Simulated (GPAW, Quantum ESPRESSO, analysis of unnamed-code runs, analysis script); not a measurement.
# Where C_N puts its levels in AlN (P6_3mc) (Quantum ESPRESSO)

Aim: transition levels and formation energies of C_N in AlN (P6_3mc), from a cell of 72 host atoms with 1 N taken out and 1 C put in.

Calculated with Quantum ESPRESSO 7.5; Quantum ESPRESSO plane-wave DFT, PBEsol, GBRV 1.5 PBEsol potentials.

### 1. Set-up

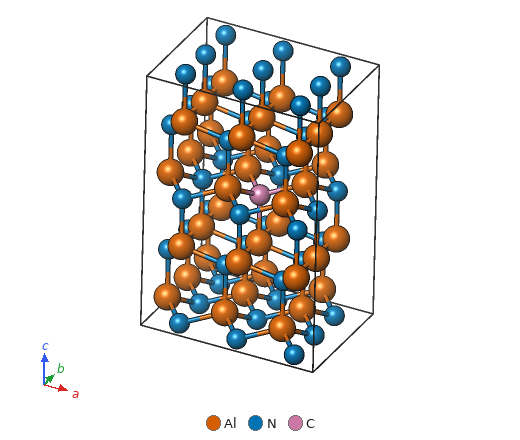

The starting structure, seen slightly off an axis (aluminium orange, nitrogen blue, carbon pink). Some periodic images of atoms are drawn too.

The cell holds 72 atoms: 36 Al, 35 N and 1 C. Its edges and angles: a = 9.345 Å, b = 9.345 Å, c = 9.978 Å, α = 90.0°, β = 90.0°, γ = 120.0°. It derives from AlN (space group P6_3mc). Nearest the centre at fractional (0.556, 0.444, 0.440): C35 at 0.00 Å, Al58 at 1.89 Å, Al26 at 1.89 Å, Al34 at 1.89 Å, Al33 at 1.90 Å, N60 at 3.08 Å, N64 at 3.08 Å, N28 at 3.08 Å.

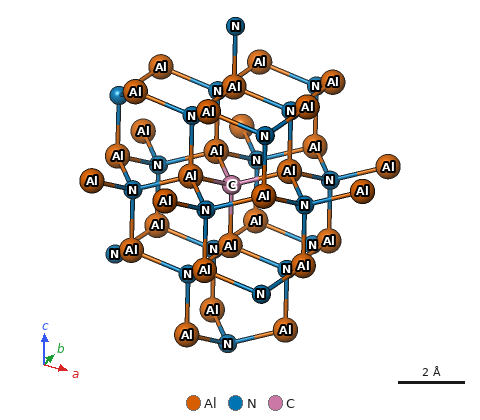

The atoms within 5 Å of the centre.

As a file:

```
CELL_PARAMETERS angstrom
9.34497 0.00000 0.00000
-4.67248 8.09298 0.00000
0.00000 0.00000 9.97783
ATOMIC_POSITIONS crystal
Al 0.22222 0.11111 0.24956
Al 0.11111 0.22222 0.49956
N 0.22222 0.11111 0.44044
N 0.11111 0.22222 0.19044
Al 0.22222 0.11111 0.74956
Al 0.11111 0.22222 0.99956
N 0.22222 0.11111 0.94044
N 0.11111 0.22222 0.69044
Al 0.22222 0.44444 0.24956
Al 0.11111 0.55556 0.49956
N 0.22222 0.44444 0.44044
N 0.11111 0.55556 0.19044
Al 0.22222 0.44444 0.74956
Al 0.11111 0.55556 0.99956
N 0.22222 0.44444 0.94044
N 0.11111 0.55556 0.69044
Al 0.22222 0.77778 0.24956
Al 0.11111 0.88889 0.49956
N 0.22222 0.77778 0.44044
N 0.11111 0.88889 0.19044
Al 0.22222 0.77778 0.74956
Al 0.11111 0.88889 0.99956
N 0.22222 0.77778 0.94044
N 0.11111 0.88889 0.69044
Al 0.55556 0.11111 0.24956
Al 0.44444 0.22222 0.49956
N 0.55556 0.11111 0.44044
N 0.44444 0.22222 0.19044
Al 0.55556 0.11111 0.74956
Al 0.44444 0.22222 0.99956
N 0.55556 0.11111 0.94044
N 0.44444 0.22222 0.69044
Al 0.55556 0.44444 0.24956
Al 0.44444 0.55556 0.49956
C 0.55556 0.44444 0.44044
N 0.44444 0.55556 0.19044
Al 0.55556 0.44444 0.74956
Al 0.44444 0.55556 0.99956
N 0.55556 0.44444 0.94044
N 0.44444 0.55556 0.69044
Al 0.55556 0.77778 0.24956
Al 0.44444 0.88889 0.49956
N 0.55556 0.77778 0.44044
N 0.44444 0.88889 0.19044
Al 0.55556 0.77778 0.74956
Al 0.44444 0.88889 0.99956
N 0.55556 0.77778 0.94044
N 0.44444 0.88889 0.69044
Al 0.88889 0.11111 0.24956
Al 0.77778 0.22222 0.49956
N 0.88889 0.11111 0.44044
N 0.77778 0.22222 0.19044
Al 0.88889 0.11111 0.74956
Al 0.77778 0.22222 0.99956
N 0.88889 0.11111 0.94044
N 0.77778 0.22222 0.69044
Al 0.88889 0.44444 0.24956
Al 0.77778 0.55556 0.49956
N 0.88889 0.44444 0.44044
N 0.77778 0.55556 0.19044
Al 0.88889 0.44444 0.74956
Al 0.77778 0.55556 0.99956
N 0.88889 0.44444 0.94044
N 0.77778 0.55556 0.69044
Al 0.88889 0.77778 0.24956
Al 0.77778 0.88889 0.49956
N 0.88889 0.77778 0.44044
N 0.77778 0.88889 0.19044
Al 0.88889 0.77778 0.74956
Al 0.77778 0.88889 0.99956
N 0.88889 0.77778 0.94044
N 0.77778 0.88889 0.69044
```

Screening for the image-charge correction: ε∞ = (4.51, 4.51, 4.73) along x, y and z, ε0 = (8.19, 8.19, 9.69) along x, y and z, from a response run on this crystal (DFPT, PBEsol, ph.x of Quantum ESPRESSO) at that run's own cell.

The cell's shortest repeat is 9.3 Å.

### 2. Quantum ESPRESSO: the charge states

Each charge needs its own total energy at its own relaxed structure. The first state starts from small random displacements of the atoms near the defect, and the others from the structure of a charge already relaxed. A uniform background keeps charged cells neutral.

Method: Quantum ESPRESSO plane-wave DFT, PBEsol, GBRV 1.5 PBEsol potentials. One state in full; the table below says how the others differ.

The input, pw.in:

```
&CONTROL
  calculation = 'relax'
  prefix = 'pwscf'
  outdir = './tmp'
  pseudo_dir = './pseudo'
  tprnfor = .true.
  disk_io = 'low'
  nstep = 70
  forc_conv_thr = 0.00097
  etot_conv_thr = 0.0001
/
&SYSTEM
  ibrav = 0
  nat = 72
  ntyp = 3
  ecutwfc = 40
  ecutrho = 324
  nbnd = 148
  occupations = 'fixed'
  tot_charge = -1
  nosym = .true.
/
&ELECTRONS
  conv_thr = 7d-08
  electron_maxstep = 100
  mixing_beta = 0.5
/
&IONS
  ion_dynamics = 'bfgs'
/
ATOMIC_SPECIES
Al    26.9815 al_pbesol_v1.uspp.F.UPF
N     14.0070 n_pbesol_v1.2.uspp.F.UPF
C     12.0110 c_pbesol_v1.2.uspp.F.UPF
CELL_PARAMETERS angstrom
   9.3449669907   -0.0000000009    0.0000000000
  -4.6724836458    8.0929788935    0.0000000000
   0.0000000000    0.0000000000    9.9778323650
ATOMIC_POSITIONS crystal
Al     0.2222222234    0.1111111100    0.2495607639
Al     0.1111111100    0.2222222234    0.4995607639
N      0.2245843048    0.1167293052    0.4383970225
[... 22 atom lines left out ...]
Al     0.4472395147    0.2204581133    0.4962136136
[... 5 atom lines left out ...]
N      0.4448357219    0.2269763478    0.6878347961
Al     0.5497215697    0.4414251744    0.2512072568
Al     0.4489760564    0.5605581851    0.4973177283
C      0.5506307712    0.4446771535    0.4387707018
N      0.4458369121    0.5584095286    0.1948835196
Al     0.5603505868    0.4449178452    0.7469650675
[... 2 atom lines left out ...]
N      0.4449979051    0.5505170242    0.6907968588
[... 17 atom lines left out ...]
Al     0.7820135382    0.5598705347    0.4965485389
[... 1 atom line left out ...]
N      0.7743401102    0.5579857049    0.1919349280
[... 6 atom lines left out ...]
N      0.8868398793    0.7719762362    0.4389121140
[... 4 atom lines left out ...]
N      0.7777777767    0.8888888900    0.6904392361
K_POINTS crystal
1
0.25 0.25 0.25 1.0
```

The input, pp_potential.in:

```
&INPUTPP
  prefix = 'pwscf'
  outdir = './tmp'
  filplot = 'potential.dat'
  plot_num = 11
/
&PLOT
  nfile = 1
  filepp(1) = 'potential.dat'
  iflag = 3
  output_format = 6
  fileout = 'potential.cube'
/
```

The run is started by

```console
$ OMP_NUM_THREADS=1 mpirun -n 4 pw.x -in pw.in > pw.out
$ OMP_NUM_THREADS=1 mpirun -n 4 pp.x -in pp_potential.in > pp_potential.out
```

Log:

```text
[shortened: banners, details of potentials and solvers, and blank lines are left out]
     bravais-lattice index     =            0
     lattice parameter (alat)  =      17.6594  a.u.
     unit-cell volume          =    5092.3587 (a.u.)^3
     number of atoms/cell      =           72
     number of atomic types    =            3
     number of electrons       =       288.00
     number of Kohn-Sham states=          148
     kinetic-energy cutoff     =      40.0000  Ry
     charge density cutoff     =     324.0000  Ry
     scf convergence threshold =      7.0E-08
     mixing beta               =       0.5000
     number of iterations used =            8  plain     mixing
     energy convergence thresh.=      1.0E-04
     force convergence thresh. =      9.7E-04
     Exchange-correlation= SLA  PW   PSX  PSC
                           (   1   4  10   8   0   0   0)
     nstep                     =           70
     crystal axes: (cart. coord. in units of alat)
               a(1) = (   1.000000  -0.000000   0.000000 )
               a(2) = (  -0.500000   0.866025   0.000000 )
               a(3) = (   0.000000   0.000000   1.067723 )
     PseudoPot. # 1 for Al read from file:
     al_pbesol_v1.uspp.F.UPF
     Pseudo is Ultrasoft + core correction, Zval =  3.0
[...]
PseudoPot. # 2 for N  read from file:
     n_pbesol_v1.2.uspp.F.UPF
     Pseudo is Ultrasoft + core correction, Zval =  5.0
     PseudoPot. # 3 for C  read from file:
     c_pbesol_v1.2.uspp.F.UPF
     Pseudo is Ultrasoft + core correction, Zval =  4.0
     atomic species   valence    mass     pseudopotential
     Al                3.00    26.98150     Al( 1.00)
[...]
Total force =     0.003069     Total SCF correction =     0.000052
[...]
number of scf cycles    =  10
     number of bfgs steps    =   9
     energy             old  =    -961.5029456316 Ry
     energy             new  =    -961.5029719324 Ry
     CASE: energy            _new < energy            _old
     new trust radius        =       0.0017011401 bohr
[...]
ATOMIC_POSITIONS (crystal)
Al               0.2236207451        0.1118640355        0.2500647711
[...]
Self-consistent Calculation
     iteration #  1     ecut=    40.00 Ry     beta= 0.50
     total energy              =    -961.50298226 Ry
     estimated scf accuracy    <       0.00000687 Ry
     iteration #  2     ecut=    40.00 Ry     beta= 0.50
[...]
total energy              =    -961.50298344 Ry
     estimated scf accuracy    <          3.0E-09 Ry
     iteration #  6     ecut=    40.00 Ry     beta= 0.50
[...]
k = 0.2500 0.4330 0.2341 ( 21770 PWs)   bands (ev):
    -7.9260  -7.6303  -7.5419  -7.4528  -7.1992  -7.0659  -6.7579  -6.7320
[...]
highest occupied, lowest unoccupied level (ev):     7.6211   12.0736
!    total energy              =    -961.50298344 Ry
     estimated scf accuracy    <          3.1E-10 Ry
[...]
convergence has been achieved in   6 iterations
     Forces acting on atoms (cartesian axes, Ry/au):
     atom    1 type  1   force =     0.00011820   -0.00013015   -0.00001524
[...]
Total force =     0.002031     Total SCF correction =     0.000040
[...]
bfgs converged in  11 scf cycles and  10 bfgs steps
[...]
End of BFGS Geometry Optimization
     Final energy             =    -961.5029834423 Ry
[...]
ATOMIC_POSITIONS (crystal)
Al               0.2236207451        0.1118640355        0.2500647711
[...]
JOB DONE.
```

Run time: 8.8 min. Hardware: 4 MPI ranks of Arm Neoverse V1, shared host; peak memory 1.8 GiB; 35 min of CPU time.

The runs, on 4 MPI ranks of Arm Neoverse V1, shared host:

| charge | moment held (μB) | k-points | occupations | outcome | force calls | largest force component (eV/Å) | time |
| --- | --- | --- | --- | --- | --- | --- | --- |
| −1 | no spin | one point at (¼, ¼, ¼) | fixed | converged | 11 | 0.013 | 8.8 min |
| 0 | 1 | one point at (¼, ¼, ¼) | fixed | converged | 9 | 0.021 | 16 min |

### 3. Corrections and levels

A charged cell interacts with its periodic copies and the background. The energy of a point charge, screened by the host's static dielectric constant, removes the leading part. The potential at far atoms (Gaussian weight of 0.7 Å), less the host's and less the model's, gives a shift, which enters times the charge.

The host is the defect-free supercell at the same k-points; band edges come from the unit cell, dense mesh. Chemical potentials: Al (fcc), C (diamond) and N (N2 molecule), in the same program.

Quantum ESPRESSO, by state, in eV:

```csv
charge,moment (μB),"energy over the host, electrons at the valence top",point-charge term,shift at far sites,its spread,correction
−1,0,122.947,0.261,0.002,0.032,0.259
0,1,122.329,0.000,-0.037,0.025,0.000
```

Potentials at atomic sites for charge −1, some of the atoms:

```
atom  distance from the model charge, at the starting site (Å)  potential less the host's (eV)  point-charge model (eV)
Al33                                                     1.890                           0.566                    0.422
 N40                                                     3.113                           0.010                    0.064
 N28                                                     3.118                           0.118                    0.064
 N11                                                     3.142                           0.057                    0.048
Al57                                                     3.639                          -0.022                   -0.008
 Al9                                                     3.641                          -0.022                   -0.008
 N52                                                     4.377                          -0.058                   -0.064
Al69                                                     4.389                          -0.100                   -0.064
Al62                                                     4.775                          -0.041                   -0.063
 N48                                                     5.372                          -0.114                   -0.086
 N24                                                     5.373                          -0.113                   -0.086
 Al6                                                     5.679                          -0.139                   -0.111
 N71                                                     5.883                          -0.116                   -0.104
Al21                                                     6.215                          -0.139                   -0.110
 N23                                                     7.347                          -0.130                   -0.130
```

Levels between the charges obtained, the lowest state of each, in eV from the valence top:

```csv
level,corrected,uncorrected
(0/−1),0.877,0.618
```

Limit set by the element alone; other compounds of these elements are not counted. Chemical potentials from the elements' reference states: Al 0.00 eV, N -2.98 eV, C 0.00 eV. Formation energy by charge state (Al-rich; gap 4.08 eV):

```
charge  at valence top (eV)  at conduction bottom (eV)  correction included (eV)
     0                 2.15                       2.15                      0.00
    −1                 3.03                      -1.05                      0.26
```

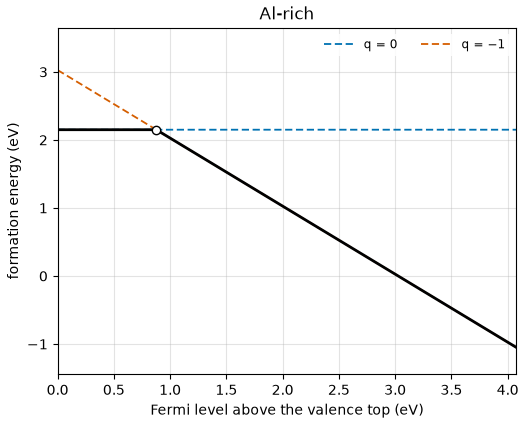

Formation energy against Fermi level; the thick line follows the lowest charge state and circles mark the transition levels.

Limit set by the element alone; other compounds of these elements are not counted. Chemical potentials from the elements' reference states: N 0.00 eV, Al -2.98 eV, C 0.00 eV. Formation energies (N-rich), with the Fermi level at the valence top and at the conduction bottom (gap 4.08 eV):

```csv
charge,at valence top (eV),at conduction bottom (eV),correction included (eV)
0,5.13,5.13,0.00
−1,6.01,1.94,0.26
```

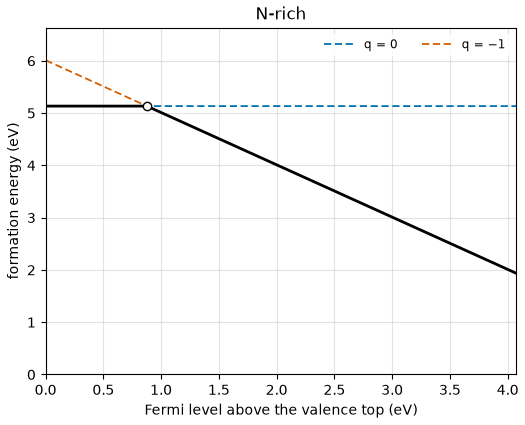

Formation energy against Fermi level; the thick line follows the lowest charge state and circles mark the transition levels.

### 4. What came out

```
gap of the host                                                                                             : 4.08 eV
level (0/minus 1)                                                                                           : 0.88 eV above the valence top
formation energy at charge 0, Fermi level at the valence top, the exchanged atoms from their elements       : 5.13 eV
formation energy at charge minus 1, Fermi level at the valence top, the exchanged atoms from their elements : 6.01 eV
```

In words: With Quantum ESPRESSO, C_N has (0/−1) at 0.88 eV above the valence top, in a gap of 4.08 eV (charges −1 to 0 were run). The largest correction, 0.259 eV at charge −1, is 0.261 eV from the point charge and -0.002 eV from the shift. At this k-point the host supercell misses the unit cell's energy on a dense mesh by 0.016 eV an atom, so the levels may move on a mesh. At charge 0, the highest that was run, a filled one-electron level stands about 0.3 eV above the valence top, so further levels may lie in the gap at charges that weren't run. Under Al-rich conditions the lowest formation energy of the charges run is negative for Fermi levels from 3.03 to 4.08 eV. The foreign element is taken from its own standard phase; compounds that it forms with the host's elements would lower its chemical potential, for oxides and fluorides by several eV, and raise these energies as much. The elemental reference is the N2 molecule, taken at 0 K, with no correction of the binding and no zero-point energy. Limits: one k-point off the zone centre stands for the whole zone; PBEsol makes the gap too small and tends to spread out bound carriers.

[Logs are printed without paths, hosts, clocks, repeated set-up lines and the standing remarks that a program may print on its own settings, such as how far it seeks lower states.]

[Hosts, paths, dates, database ids (printed as entryN), source tags and the programs' standing remarks are cut or masked in the printed files.]

[Where a table of states has a column of steps, it counts the stored structures, which are thinned; the runs took as many ionic steps or more.]

[For some hosts the program warned that the k-mesh of the response run may be too coarse for force constants and the static dielectric constant; such warnings are not shown here.]
